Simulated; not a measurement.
Single-point calculation, with input and output: BeSe

- system: BeSe (F-43m, 2 atoms in the cell)
- method: DFT, PBE, plane waves, PAW, no spin polarisation

The structure derives from an entry of the Crystallography Open Database. Figures and captions count atoms from 1; the log counts them from 0 in places.

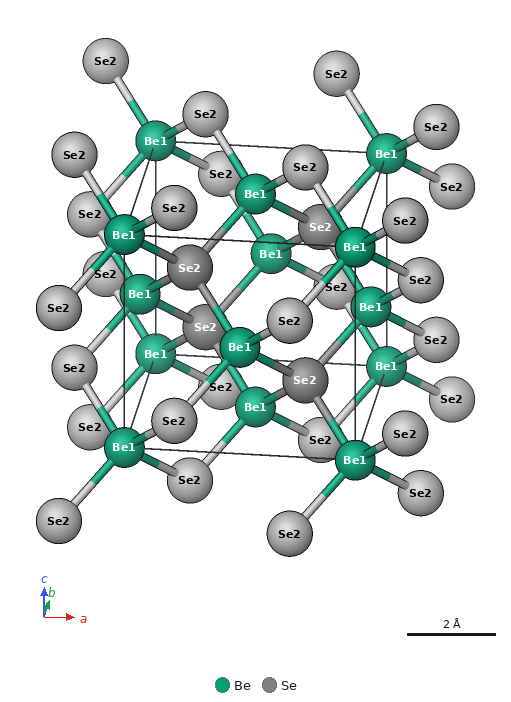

*The input geometry (ball-and-stick view of the cell 4 times as large as that of the calculation, set on its symmetry axes, seen at an oblique angle; neighbours outside the cell are drawn fainter; atoms are numbered from 1 in the order of the input).*

Summary

```tsv
quantity	value
outcome	converged
space group (tolerance 0.01 Å)	F-43m (216)
electrons treated	18
free energy	−5563.3065 eV
Fermi energy	5.510 eV
gap on the k-point mesh	2.85 eV
pressure	−5.90 GPa
largest force (length of the vector)	under 0.001 eV/Å
hardware	1 thread of AMD EPYC (Zen 3), 189 GiB of memory available, shared host
wall time	1.5 s
peak memory	0.3 GiB
```

Notes

Settings chosen away from the usual ones: volume x 1.10. These settings are looser than, or depart from, a standard set-up, so the numbers are not reference values for this system.

The input
```yaml
crystal:
  lattice:
    - [0.0, 2.6779203998, 2.6779203998]
    - [2.6779203998, 0.0, 2.6779203998]
    - [2.6779203998, 2.6779203998, 0.0]
  atoms:
    - { symbol: Be, position: [0.0, 0.0, 0.0] }
    - { symbol: Se, position: [0.25, 0.25, 0.25] }
basis:
  ecutwfc: 420
kpoints:
  mp_grid: { grid: [4, 4, 4] }
hamiltonian:
  xc: pbe
scf:
  occupations: { method: fixed }
output:
  forces: true
  stress: true
  eigenvalues: true
  write_density: true
  write_potential: true
  elf: true
  volumetric_format: npy
```

Command:
```bash
dft run input.yaml --threads 1 --pin off --max-ram 2560MiB --backend cpu --events-out ev --progress --plain --runs-dir out
```

The program's output
```
Engine: dft, x86_64-unknown-linux-gnu
Pseudopotentials: kind: paw
Pseudopotential: Be, paw, valence charge 2, recommended cutoff 420 eV (normal), Be.paw
Pseudopotential: Se, paw, valence charge 16, recommended cutoff 420 eV (normal), Se.paw
Functional definition: PBE
  parameter kappa = 0.804
  parameter beta = 0.06672455060314922
  exchange = pbe_x(kappa = kappa, mu = beta*pi^2/3)
  correlation = pbe_c(beta = beta)
Crystal: 2 atoms, lattice volume = 38.408 Å³
Basis set: ecut = 420 eV, 749 PW (Γ), exchange–correlation on 54×54×54 points (8 copies of the dense FFT grid, shifted against one another)
Bands: 13, of which v1, the nominal top of the filled ones, is band 9 counted from 1 (8 counted from 0)
Symmetry: 24 space group operations
Space group: F-43m (ITA 216), of the structure as read, at distance tolerance 3.4e-5 Å
k-points: 8 of 64 (time reversal used)
Non-local potential: Be, projectors of the file, l = 0: 2, l = 1: 2, l = 2: 1
Non-local potential: Se, projectors of the file, l = 0: 2, l = 1: 2, l = 2: 3, l = 3: 1
PAW form: soft (Blöchl's): semilocal exchange-correlation on the pseudo side does not see the compensation charge
PAW one-centre angular grid: Be, 110 points (default); XC on 64 Gauss nodes
PAW one-centre angular grid: Se, 590 points (default); XC on 64 Gauss nodes
Initial density: superposition of atomic densities (neutral atoms: chi_scale 0, normalization atom), corrected by the library's trained network
Initial wavefunctions: pseudopotential atomic-orbital guess
Functional: x = pbe(κ = 0.804, μ = 0.2195149727645171), c = pbe(β = 0.06672455060314922)
SCF iter   1: F=—  HF=-5563.306489 eV  |F-HF|=—  |Δ(HF+E_count)|=         —  Δρ=1.14e-3  dr2=6.99e-4  ethr=1.77e-3  ⟨swp⟩=5.0  Hψ=548  notcnv=0  defer=12
preconditioner: auto → none  [insulator: Δε(μ)=2.860 eV  Ē_g=11.345 eV  n_scr=14 (ndim 8)  ℏωp=16.9 eV  f_vac=0.021  ε∞_Penn≈3.2]
SCF iter   2: F=—  HF=-5563.306435 eV  |F-HF|=—  |Δ(HF+E_count)|=   5.39e-5  Δρ=5.05e-4  dr2=9.11e-5  ethr=3.88e-6  ⟨swp⟩=2.6  Hψ=238  notcnv=0  defer=12
SCF iter   3: F=—  HF=-5563.306441 eV  |F-HF|=—  |Δ(HF+E_count)|=   6.00e-6  Δρ=2.10e-4  dr2=1.55e-5  ethr=5.06e-7  ⟨swp⟩=2.4  Hψ=187  notcnv=0  defer=11
SCF iter   4: F=—  HF=-5563.306454 eV  |F-HF|=—  |Δ(HF+E_count)|=   1.27e-5  Δρ=3.89e-5  dr2=5.79e-7  ethr=8.61e-8  ⟨swp⟩=2.0  Hψ=136  notcnv=0  defer=12
iter 5 did not close the SCF: its close was put off for the readings that it lacked (scf_convergence_deferred on its scf_iter line)
SCF iter   5: F=-5563.306454 eV  HF=-5563.306454 eV  |F-HF|=3.32e-8  |Δ(HF+E_count)|=   3.86e-7  Δρ=9.06e-6  dr2=1.49e-8  ethr=3.22e-9  ⟨swp⟩=2.0  Hψ=136  notcnv=0  defer=12
SCF iter   6: F=-5563.306454 eV  HF=-5563.306454 eV  |F-HF|=1.18e-9  |Δ(HF+E_count)|=   3.81e-8  Δρ=1.61e-6  dr2=1.31e-9  ethr=8.26e-11  ⟨swp⟩=7.0  Hψ=699  notcnv=0
SCF 1 converged in 6 iterations: F = -5563.306454 eV  dr2 = 1.31e-9
  greatest PAW one-centre occupation: 1.000 electrons in one spin orbital (limit 2), on the Se atom at site 1 (counted from 0), in its partial waves of l = 2
```

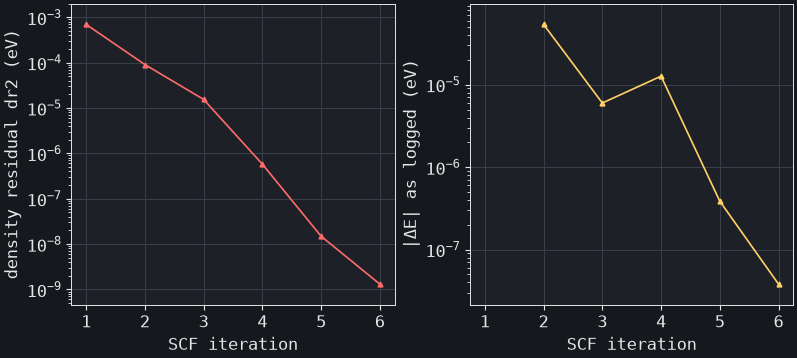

*Convergence of the self-consistent field: density residual dr2 and size of the energy change against the SCF iteration.*

The residual falls at every step.

```
SCF converged after 6 iterations
Free energy (F): -5563.306454 eV
Harris-Foulkes:  -5563.306454 eV  (|F-HF|=1.18e-9)
Internal energy: -5563.306454 eV  (E = F + TS)
E sigma→0 (E₀):  -5563.306454 eV
Fermi energy:    5.509668 eV
--- Per-component energies (eV) ---
  E_band       = -404.617103
  E_kinetic    = 136.285085
  E_local      = -2636.129478  (includes V_loc(G=0)·N_el)
  E_nonlocal   = -591.911659
  E_hartree    = 1293.373351
  E_xc         = -122.836227
  E_vxc        = -117.544983  (∫ρ·V_xc dr)
  E_paw        = -1970.608279  (= ΣΔE_a)
  E_vpaw       = 217.936445  (= ΣTr[D̂ρ^β])
  E_aug_tail   = -0.000608  (compensation charges beyond the density's cutoff)
  E_ewald      = -1671.478640
  E_smearing   = -0.000000  (= −TS)
  E_closure    = 0.000000  (closes the sum)
  Σ components = -5563.306454   (vs F -5563.306454, Δ=0.00e0)
--- Forces (eV/Å), atoms counted from 1 ---
  atom   1  Be     0.00000000    -0.00000000     0.00000000
  atom   2  Se    -0.00000000     0.00000000     0.00000000
  max |Σ_I F_I| component: 3.84e-16 eV/Å
--- Stress (GPa, compression-positive) ---
       -5.904750      -0.000000      -0.000000
        0.000000      -5.904750       0.000000
       -0.000000       0.000000      -5.904750
  P = ⅓ Tr σ = -5.9048 GPa (-59.048 kbar)
--- Band table (eV; the first three rows and the last of 8) ---
  k-point 0: bands = ["-40.9778", "-40.9778", "-40.9778", "-40.9739", "-40.9739", "-7.5684", "5.5097", "5.5097", "5.5097", "9.0220", "10.5064", "10.5064", "10.5064"]
  k-point 1: bands = ["-40.9776", "-40.9776", "-40.9776", "-40.9739", "-40.9739", "-7.1039", "2.4936", "4.9882", "4.9882", "9.5821", "11.2975", "11.2975", "13.0649"]
  k-point 2: bands = ["-40.9775", "-40.9774", "-40.9774", "-40.9738", "-40.9738", "-6.5068", "0.5285", "4.5987", "4.5987", "9.4163", "11.4286", "11.4286", "15.1305"]
  k-point 7: bands = ["-40.9775", "-40.9774", "-40.9769", "-40.9740", "-40.9737", "-6.1254", "1.5603", "2.2944", "2.7450", "11.5236", "12.2033", "12.8251", "12.8530"]
```
